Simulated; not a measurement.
# C2H7ClZn: single-point calculation

C2H7ClZn, computed with RKS PBE0-D4/def2-TZVPP.

The geometry is the product side of a reaction. The reaction was set up to form Zn1–Cl5 and C2–H4 and to break Zn1–C2 and H4–Cl5 (atoms counted from 1 in the order of the input); sticks are drawn by distance alone. The geometry comes from this level: PBE0-D4/def2-TZVP.

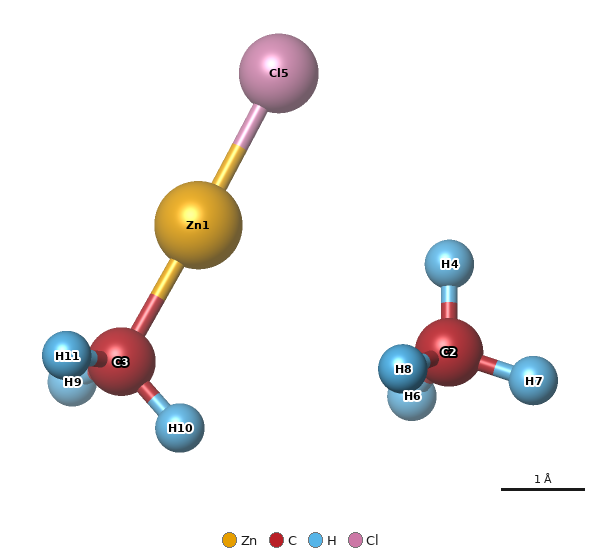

*The input geometry (ball-and-stick view, seen at a tilt; atoms are numbered from 1 in the order of the input). Sticks mark near contacts.*

Bond lengths as drawn: Cl–Zn 2.11 Å, C–H 1.09 Å and C–Zn 1.93 Å.

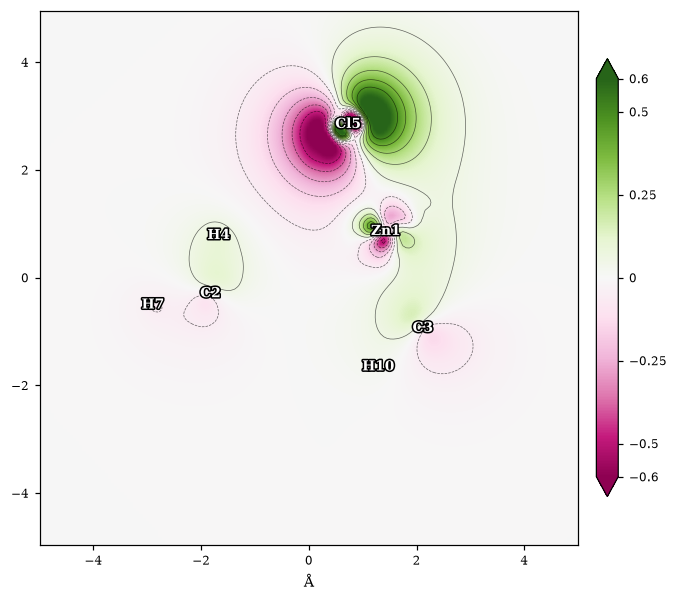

*One frontier orbital on the plane of atoms H4, C2 and H7 (values in Å⁻³ᐟ²; the overall sign is arbitrary).*

The HOMO−1, at −8.62 eV.

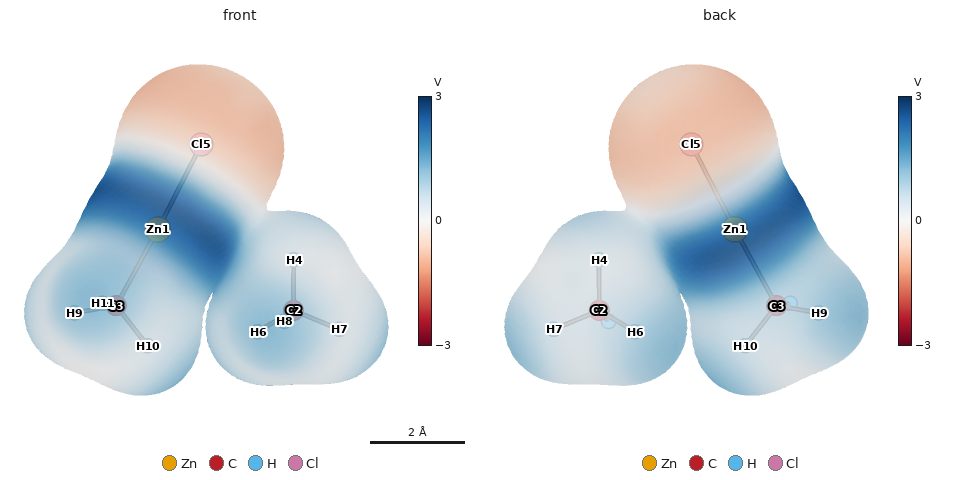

*The electrostatic potential painted on the density surface at 0.004 e/bohr³, seen at a tilt and from behind; the colour scale runs from red (negative) to blue (positive).*

A positive charge is drawn to the negative regions and a negative charge to the positive ones.

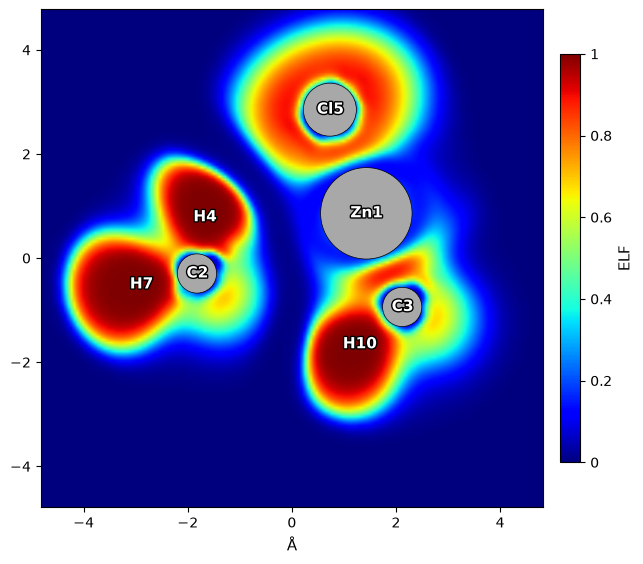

*Electron localisation function on the plane of atoms Zn1, C3 and H10. Grey discs, where drawn, cover atomic cores.*

Atoms in the plane: Zn, C, H and Cl. C2···Zn1 (3.45 Å): the ELF is only about 0 between them; a non-bonded, intermolecular contact. C–Zn (1.93 Å): the ELF peaks at about 0.90 in the valence shell of C, 0.7 Å from its nucleus, and is about 0.45 at the midpoint. Zn–Cl (2.11 Å): the ELF peaks at about 0.80 in the valence shell of Cl, 0.8 Å from its nucleus, and is about 0.50 at the midpoint.

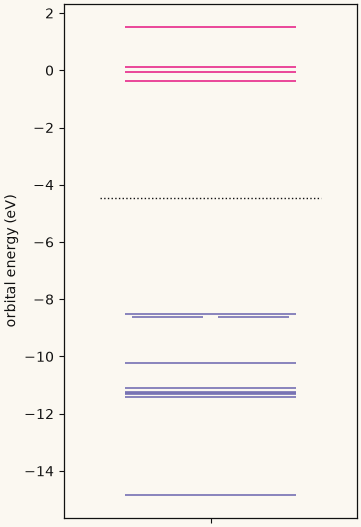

*Orbital energies near the frontier; the dotted line parts filled from empty levels, and levels within 0.02 eV of each other stand side by side.*

Highest filled −8.50 eV, lowest empty −0.39 eV, 8.11 eV apart.

The input that produced these results follows, with the program's output.

The input
```yaml
crystal:
  periodic: [false, false, false]
  atoms:
    - {symbol: Zn, position_ang: [-1.664275, -0.066390, 0.080711]}
    - {symbol: C, position_ang: [1.529474, 1.154000, 0.565073]}
    - {symbol: C, position_ang: [-0.985333, -1.599960, -0.865087]}
    - {symbol: H, position_ang: [0.700659, 1.736021, 0.968995]}
    - {symbol: Cl, position_ang: [-2.462163, 1.595381, 1.110192]}
    - {symbol: H, position_ang: [1.429735, 1.067402, -0.517365]}
    - {symbol: H, position_ang: [2.467154, 1.657985, 0.797260]}
    - {symbol: H, position_ang: [1.538593, 0.159867, 1.013130]}
    - {symbol: H, position_ang: [-1.400175, -1.639274, -1.873861]}
    - {symbol: H, position_ang: [0.102162, -1.545565, -0.936331]}
    - {symbol: H, position_ang: [-1.255730, -2.519366, -0.342718]}
basis:
  gaussian: {orbitals: def2-TZVPP}
hamiltonian: {xc: pbe0, dispersion: d4}
output: {orbitals: {seedname: orbitals}}
```

Run as:
```bash
dft run in.yaml --threads 8 --pin off --events-out ev --progress --plain --max-ram 19148MiB
```

Output
```
Functional definition: PBE0
  name "PBE0"
  cite "Adamo & Barone, J. Chem. Phys. 110, 6158 (1999) doi:10.1063/1.478522"
  cite "Perdew, Burke & Ernzerhof, Phys. Rev. Lett. 77, 3865 (1996) doi:10.1103/PhysRevLett.77.3865"
  parent pbe
  parameter a = 0.25
  parameter kappa = 0.804
  parameter beta = 0.06672455060314922
  exchange = (1 - a)*pbe_x(kappa = kappa, mu = beta*pi^2/3) + a*exact_x
  correlation = pbe_c(beta = beta)
1682 factors; their error is unknown
mean field evaluation 1: about -63107.9647 eV, gradient 7.8e1 eV
mean field evaluation 2: about -63099.2869 eV, gradient 1.1e2 eV
mean field evaluation 4: about -63119.9402 eV, gradient 5.6e0 eV
mean field evaluation 8: about -63119.9801 eV, gradient 3.8e-1 eV
mean field evaluation 16: about -63120.0861 eV, gradient 2.1e-4 eV
mean field -63120.08607071 eV, -2319.6203787678 hartree, gradient 3.1e-5 eV, S^2 0.000000; 0 other end points of the search recorded, 0 dependent functions left out
reference -63120.08610746 eV, -2319.6203801181 hartree; 33, 33 occupied and 233, 233 virtual orbitals, 1682 factors
Total energy: -63120.23045380 eV, -2319.6256847482 hartree
```

Key numbers

- outcome: converged
- total energy: −63120.2305 eV
- mean-field energy: −63120.0861 eV
- dispersion energy: −0.1443 eV
- SCF solution under orbital rotations: stable
- HOMO: −8.50 eV
- LUMO: −0.39 eV
- hardware: 8 threads of Arm Neoverse V1, 23 GiB of memory available, shared host
- wall time: 2.4 s (CPU time 17 s)
- peak memory: 0.8 GiB
